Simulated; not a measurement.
# Which axis? Three views of EuRh₂Si₂

EuRh₂Si₂, tetragonal, space group I4/mmm (No. 139), with a = 4.021 Å and c = 10.006 Å. This is the relaxed structure, by LDA.

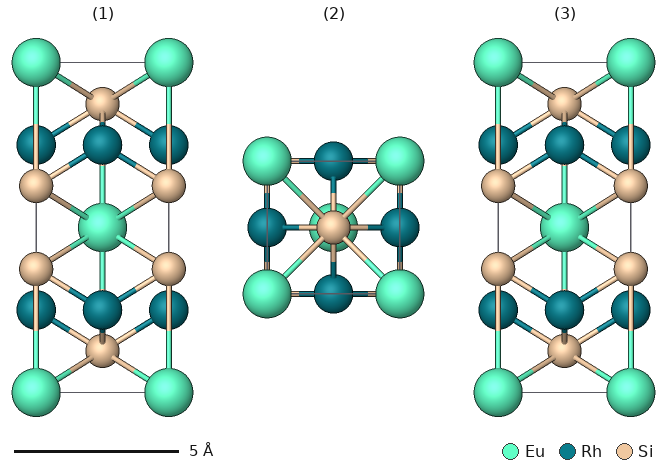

## Read from the plot

1. Which panel looks down c?

## Answers

1. Panel (2). Down c the outline of a tetragonal cell is a square, 4.02 Å on a side. The other two show rectangles of 4.02 by 10.01 Å.

Atoms that lie behind one another merge in such a view: the 27 balls drawn show at 17 places down a, 17 places down b and 9 places down c.

The structure is taken as given: this run doesn't tell whether it is the form that the compound takes at room conditions.

Run time: 3.3 min on 8 threads of Intel Xeon at 2.70GHz, shared host (cell relaxation, LDA, spin-polarised, EuSi2Rh2, 10 atoms, k-mesh 8×8×8, cutoff 420 eV).
